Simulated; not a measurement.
# C3H4FN: single points with varied inputs

Aim: run C3H4FN under a spread of inputs, and see what each costs and gives.

Program: an electronic-structure code, Gaussian basis. Level of theory: the settings change from run to run. These are calculated values, not measurements.

## Step 1: The relaxed structure

An earlier PBE0-D4 in a triple-zeta def2 set relaxation fixed the geometry.

SMILES `NC1(F)C=C1`, 9 atoms, charge 0, spin multiplicity 1.

Atoms are counted from 1 here; the program's logs count them from 0.

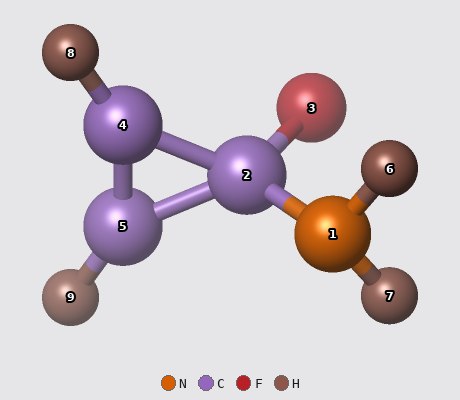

The structure; nitrogen orange, carbon purple, fluorine red, hydrogen brown; atoms are numbered from 1 in the order of the file.

## Step 2: B2PLYP/pcseg-2

Set apart from the defaults: multiplicity 3, a grid of angular degree 11.

File in.yaml:

```yaml
crystal:
  periodic: [false, false, false]
  atoms:
    - {symbol: N, position_ang: [-0.377310, 0.877133, -1.012959]}
    - {symbol: C, position_ang: [0.137619, -0.161245, -0.210192]}
    - {symbol: F, position_ang: [0.837017, -1.105861, -0.986536]}
    - {symbol: C, position_ang: [-0.502185, -0.673050, 0.994605]}
    - {symbol: C, position_ang: [0.596536, 0.002040, 1.162960]}
    - {symbol: H, position_ang: [-1.009786, 0.505791, -1.711779]}
    - {symbol: H, position_ang: [0.371765, 1.354895, -1.499691]}
    - {symbol: H, position_ang: [-1.313582, -1.240925, 1.419193]}
    - {symbol: H, position_ang: [1.348626, 0.394822, 1.827197]}
basis:
  gaussian: {orbitals: pcseg-2, final_grid: {core_spheres: 5, valence_spheres: 4, degree: 11}}
magnetization: {spin_polarized: true, initial_magnetization: 2}
hamiltonian: {xc: {name: B2PLYP}}
output: {forces: true}
```

Command:

```bash
dft run in.yaml --threads 2 --pin off --events-out ev --progress --plain --max-ram 4352MiB
```

The program printed, shortened:

```text
Functional definition: B2PLYP
  name "B2PLYP"
  cite "Grimme, J. Chem. Phys. 124, 034108 (2006) doi:10.1063/1.2148954"
  cite "Becke, Phys. Rev. A 38, 3098 (1988) doi:10.1103/PhysRevA.38.3098"
  cite "Lee, Yang & Parr, Phys. Rev. B 37, 785 (1988) doi:10.1103/PhysRevB.37.785"
[...]
1229 factors; integrals over basis functions are off by at most 7.8e-4 eV
[...]
mean field -7365.18934287 eV, -270.6657160459 hartree, gradient 2.1e-6 eV, S^2 2.013633; 0 other end points of the search recorded, 0 dependent functions left out
5 core orbitals not correlated: weight in the atoms' cores, before any rotation towards them, 1.000 or more for the frozen orbitals, at most 0.000 for the correlated occupied ones
reference -7365.18945985 eV, -270.6657203449 hartree; 15, 13 occupied and 186, 188 virtual orbitals, 1229 factors
second order -28.49255634 eV of doubles, -0.00000000 eV of singles
[...]
Total energy: -7372.88245007 eV, -270.9484325207 hartree
Atom 0 at    -0.377310     0.877133    -1.012959 Å, force     0.044853    -0.134898     0.247888 eV/Å
Atom 1 at     0.137619    -0.161245    -0.210192 Å, force     0.173383    -0.027862    -1.015467 eV/Å
Atom 2 at     0.837017    -1.105861    -0.986536 Å, force     0.055778    -0.163799     0.292669 eV/Å
Atom 3 at    -0.502185    -0.673050     0.994605 Å, force    -9.334353    -5.527647    -1.207708 eV/Å
Atom 4 at     0.596536     0.002040     1.162960 Å, force     9.103105     5.801026     1.618173 eV/Å
Atom 5 at    -1.009786     0.505791    -1.711779 Å, force    -0.057087     0.004556     0.267005 eV/Å
Atom 6 at     0.371765     1.354895    -1.499691 Å, force    -0.038085     0.015920     0.269886 eV/Å
Atom 7 at    -1.313582    -1.240925     1.419193 Å, force     0.217010     0.133651    -0.206840 eV/Å
Atom 8 at     1.348626     0.394822     1.827197 Å, force    -0.164604    -0.100946    -0.265606 eV/Å
Dipole moment:    -0.104322     0.176409    -0.026059 e Å
```

Run time: 21 s. Hardware: 2 threads of Arm Neoverse V1, shared host; peak memory 0.91 GiB.

Largest force 10.915 eV/Å, dipole 0.99 D, ⟨S²⟩ 2.014.

## Step 3: BLYP/def2-mTZVP

Set apart from the defaults: charge -1, multiplicity 2, atoms shaken by 0.15 Å, D4 dispersion.

File in.yaml:

```yaml
crystal:
  periodic: [false, false, false]
  atoms:
    - {symbol: N, position_ang: [-0.396614, 1.013077, -1.073746]}
    - {symbol: C, position_ang: [0.192741, -0.397824, -0.296403]}
    - {symbol: F, position_ang: [0.881202, -1.031549, -1.050205]}
    - {symbol: C, position_ang: [-0.340733, -0.657345, 0.904226]}
    - {symbol: C, position_ang: [0.782332, -0.187708, 1.119178]}
    - {symbol: H, position_ang: [-1.078921, 0.471655, -1.735020]}
    - {symbol: H, position_ang: [0.513949, 1.419515, -1.584581]}
    - {symbol: H, position_ang: [-1.341036, -1.102186, 1.568407]}
    - {symbol: H, position_ang: [1.403124, 0.073027, 1.877705]}
basis:
  gaussian: {orbitals: def2-mTZVP}
total_charge: -1
magnetization: {spin_polarized: true, initial_magnetization: 1}
hamiltonian: {xc: {name: BLYP}, dispersion: d4}
output: {forces: true}
```

The command is unchanged.

The program printed, shortened:

```text
Functional definition: BLYP
  name "BLYP"
  cite "Becke, Phys. Rev. A 38, 3098 (1988) doi:10.1103/PhysRevA.38.3098"
  cite "Lee, Yang & Parr, Phys. Rev. B 37, 785 (1988) doi:10.1103/PhysRevB.37.785"
[...]
1009 factors; their error is unknown
[...]
mean field -7375.71781165 eV, -271.0526301372 hartree, gradient 1.8e-5 eV, S^2 0.751501; 6 other end points of the search recorded, 0 dependent functions left out
[...]
reference -7375.71817218 eV, -271.0526433861 hartree; 20, 19 occupied and 87, 88 virtual orbitals, 1009 factors
Total energy: -7376.12370851 eV, -271.0675465716 hartree
Atom 0 at    -0.396614     1.013077    -1.073746 Å, force     0.853011    -2.293217     0.432511 eV/Å
Atom 1 at     0.192741    -0.397824    -0.296403 Å, force    -3.638913    10.077658     3.148401 eV/Å
Atom 2 at     0.881202    -1.031549    -1.050205 Å, force     5.102947    -6.713590    -7.396289 eV/Å
Atom 3 at    -0.340733    -0.657345     0.904226 Å, force   -11.628128    -5.748934     4.076647 eV/Å
Atom 4 at     0.782332    -0.187708     1.119178 Å, force     5.351331     1.699756    -0.006473 eV/Å
Atom 5 at    -1.078921     0.471655    -1.735020 Å, force     1.103661     1.238090     0.041476 eV/Å
Atom 6 at     0.513949     1.419515    -1.584581 Å, force    -1.284903    -0.535920    -0.259394 eV/Å
Atom 7 at    -1.341036    -1.102186     1.568407 Å, force     2.257080     0.646263    -1.888753 eV/Å
Atom 8 at     1.403124     0.073027     1.877705 Å, force     1.883915     1.629893     1.851874 eV/Å
Dipole moment:     0.281762    -0.554967     0.110207 e Å
```

Run time: 7.5 s. Hardware: 2 threads of Arm Neoverse V1, shared host; peak memory 0.25 GiB.

Largest force 13.597 eV/Å, ⟨S²⟩ 0.752.

## Step 4: BLYP/6-31++G**

Set apart from the defaults: D3(BJ) with three-body dispersion.

File in.yaml:

```yaml
crystal:
  periodic: [false, false, false]
  atoms:
    - {symbol: N, position_ang: [-0.377310, 0.877133, -1.012959]}
    - {symbol: C, position_ang: [0.137619, -0.161245, -0.210192]}
    - {symbol: F, position_ang: [0.837017, -1.105861, -0.986536]}
    - {symbol: C, position_ang: [-0.502185, -0.673050, 0.994605]}
    - {symbol: C, position_ang: [0.596536, 0.002040, 1.162960]}
    - {symbol: H, position_ang: [-1.009786, 0.505791, -1.711779]}
    - {symbol: H, position_ang: [0.371765, 1.354895, -1.499691]}
    - {symbol: H, position_ang: [-1.313582, -1.240925, 1.419193]}
    - {symbol: H, position_ang: [1.348626, 0.394822, 1.827197]}
basis:
  gaussian: {orbitals: "6-31++G**"}
hamiltonian: {xc: {name: BLYP}, dispersion: d3bjatm}
output: {forces: true}
```

The command is unchanged.

The program printed, shortened:

```text
Functional definition: BLYP
  name "BLYP"
  cite "Becke, Phys. Rev. A 38, 3098 (1988) doi:10.1103/PhysRevA.38.3098"
  cite "Lee, Yang & Parr, Phys. Rev. B 37, 785 (1988) doi:10.1103/PhysRevB.37.785"
[...]
1172 factors; their error is unknown
[...]
mean field -7378.83496606 eV, -271.1671834486 hartree, gradient 4.6e-5 eV, S^2 0.000000; 0 other end points of the search recorded, 0 dependent functions left out
[...]
reference -7378.83539966 eV, -271.1671993832 hartree; 19, 19 occupied and 100, 100 virtual orbitals, 1172 factors
Total energy: -7379.15829990 eV, -271.1790657482 hartree
Atom 0 at    -0.377310     0.877133    -1.012959 Å, force    -0.342088     0.536839     0.078672 eV/Å
Atom 1 at     0.137619    -0.161245    -0.210192 Å, force    -0.349154     0.537814     0.125806 eV/Å
Atom 2 at     0.837017    -1.105861    -0.986536 Å, force     0.780167    -1.059090    -0.845447 eV/Å
Atom 3 at    -0.502185    -0.673050     0.994605 Å, force    -1.102771    -0.706657     0.323338 eV/Å
Atom 4 at     0.596536     0.002040     1.162960 Å, force     1.020297     0.597848     0.649307 eV/Å
Atom 5 at    -1.009786     0.505791    -1.711779 Å, force    -0.371518    -0.153022    -0.378901 eV/Å
Atom 6 at     0.371765     1.354895    -1.499691 Å, force     0.375927     0.306143    -0.264078 eV/Å
Atom 7 at    -1.313582    -1.240925     1.419193 Å, force    -0.252630    -0.181838     0.117871 eV/Å
Atom 8 at     1.348626     0.394822     1.827197 Å, force     0.241770     0.121964     0.193432 eV/Å
Dipole moment:    -0.096940     0.121424     0.146192 e Å
```

Wall time 2.4 s (2 threads of Arm Neoverse V1, shared host).

Largest force 1.564 eV/Å, dipole 1.02 D.

## Step 5: LC-wPBE/def2-SVP

Options: coordinates scaled by 1.12.

File in.yaml:

```yaml
crystal:
  periodic: [false, false, false]
  atoms:
    - {symbol: N, position_ang: [-0.422587, 0.982389, -1.134514]}
    - {symbol: C, position_ang: [0.154133, -0.180595, -0.235415]}
    - {symbol: F, position_ang: [0.937458, -1.238564, -1.104920]}
    - {symbol: C, position_ang: [-0.562447, -0.753816, 1.113957]}
    - {symbol: C, position_ang: [0.668121, 0.002285, 1.302516]}
    - {symbol: H, position_ang: [-1.130961, 0.566486, -1.917193]}
    - {symbol: H, position_ang: [0.416376, 1.517482, -1.679653]}
    - {symbol: H, position_ang: [-1.471212, -1.389836, 1.589497]}
    - {symbol: H, position_ang: [1.510461, 0.442201, 2.046461]}
basis:
  gaussian: {orbitals: def2-SVP}
hamiltonian: {xc: {name: LC-wPBE}}
output: {forces: true}
```

Launched as before.

The program printed, shortened:

```text
Functional definition: LC-wPBE
  name "LC-wPBE"
  cite "Vydrov & Scuseria, J. Chem. Phys. 125, 234109 (2006) doi:10.1063/1.2409292"
  cite "Heyd & Scuseria, J. Chem. Phys. 120, 7274 (2004) doi:10.1063/1.1668634"
  cite "Ernzerhof & Perdew, J. Chem. Phys. 109, 3313 (1998) doi:10.1063/1.476928"
  cite "Perdew, Burke & Ernzerhof, Phys. Rev. Lett. 77, 3865 (1996) doi:10.1103/PhysRevLett.77.3865"
  parent pbe
[...]
1026 factors; their error is unknown
298 factors; integrals over basis functions are off by at most 2.1e-5 eV
[...]
mean field -7367.21213957 eV, -270.7400524533 hartree, gradient 1.8e-5 eV, S^2 0.000000; 0 other end points of the search recorded, 0 dependent functions left out
[...]
reference -7367.21213957 eV, -270.7400524535 hartree; 19, 19 occupied and 71, 71 virtual orbitals, 1026 factors
Total energy: -7367.21213957 eV, -270.7400524535 hartree
Atom 0 at    -0.422587     0.982389    -1.134514 Å, force     1.763401    -2.581557    -1.152927 eV/Å
Atom 1 at     0.154133    -0.180595    -0.235415 Å, force    -0.052406    -0.331529     1.677440 eV/Å
Atom 2 at     0.937458    -1.238564    -1.104920 Å, force    -2.169580     2.933386     2.395176 eV/Å
Atom 3 at    -0.562447    -0.753816     1.113957 Å, force     4.940001     3.178789    -1.234476 eV/Å
Atom 4 at     0.668121     0.002285     1.302516 Å, force    -4.630608    -2.701698    -2.700355 eV/Å
Atom 5 at    -1.130961     0.566486    -1.917193 Å, force     2.563564     1.077839     2.547392 eV/Å
Atom 6 at     0.416376     1.517482    -1.679653 Å, force    -2.598848    -2.095140     1.754877 eV/Å
Atom 7 at    -1.471212    -1.389836     1.589497 Å, force     2.459412     1.714420    -1.280662 eV/Å
Atom 8 at     1.510461     0.442201     2.046461 Å, force    -2.274936    -1.194510    -2.006464 eV/Å
Dipole moment:    -0.152372     0.191488     0.227037 e Å
```

It took 1.6 s on 2 threads of Arm Neoverse V1, shared host.

Largest force 6.003 eV/Å, dipole 1.60 D.

## Step 6: B97/def2-mTZVP

This run has atoms shaken by 0.03 Å.

File in.yaml:

```yaml
crystal:
  periodic: [false, false, false]
  atoms:
    - {symbol: N, position_ang: [-0.396851, 0.859862, -1.029238]}
    - {symbol: C, position_ang: [0.096766, -0.209809, -0.235481]}
    - {symbol: F, position_ang: [0.888111, -1.114314, -1.003343]}
    - {symbol: C, position_ang: [-0.546243, -0.674109, 1.024917]}
    - {symbol: C, position_ang: [0.621336, 0.045041, 1.169274]}
    - {symbol: H, position_ang: [-1.034557, 0.520044, -1.713115]}
    - {symbol: H, position_ang: [0.398539, 1.287718, -1.516980]}
    - {symbol: H, position_ang: [-1.360108, -1.185709, 1.391798]}
    - {symbol: H, position_ang: [1.354521, 0.435393, 1.865769]}
basis:
  gaussian: {orbitals: def2-mTZVP}
hamiltonian: {xc: {name: B97}}
output: {forces: true}
```

The command is unchanged.

The program printed, shortened:

```text
Functional definition: B97
  name "B97"
  cite "Becke, J. Chem. Phys. 107, 8554 (1997) doi:10.1063/1.475007"
[...]
      + integral(e_c_pw_opposite_spin*poly(b97_u_opposite, cos0, cos1, cos2))
973 factors; integrals over basis functions are off by at most 9.8e-4 eV
[...]
mean field -7380.07382054 eV, -271.2127105112 hartree, gradient 7.1e-5 eV, S^2 0.000000; 0 other end points of the search recorded, 0 dependent functions left out
[...]
reference -7380.07384273 eV, -271.2127113267 hartree; 19, 19 occupied and 88, 88 virtual orbitals, 973 factors
Total energy: -7380.07384273 eV, -271.2127113267 hartree
Atom 0 at    -0.396851     0.859862    -1.029238 Å, force     0.935874     0.308393     0.462015 eV/Å
Atom 1 at     0.096766    -0.209809    -0.235481 Å, force     0.943362     0.760598     1.508230 eV/Å
Atom 2 at     0.888111    -1.114314    -1.003343 Å, force    -0.454652    -0.107633     0.104148 eV/Å
Atom 3 at    -0.546243    -0.674109     1.024917 Å, force     4.807364     2.784281    -1.128639 eV/Å
Atom 4 at     0.621336     0.045041     1.169274 Å, force    -3.598851    -2.280428    -0.917742 eV/Å
Atom 5 at    -1.034557     0.520044    -1.713115 Å, force    -0.647733    -0.336169    -0.815614 eV/Å
Atom 6 at     0.398539     1.287718    -1.516980 Å, force    -0.370209    -0.090866     0.032483 eV/Å
Atom 7 at    -1.360108    -1.185709     1.391798 Å, force    -1.545563    -1.059516     0.958055 eV/Å
Atom 8 at     1.354521     0.435393     1.865769 Å, force    -0.069592     0.021340    -0.202935 eV/Å
Dipole moment:    -0.126233     0.125631     0.115154 e Å
```

Wall time 4.8 s (2 threads of Arm Neoverse V1, shared host).

Largest force 5.669 eV/Å, dipole 1.02 D.

(Part 1 of 2 ends here.)
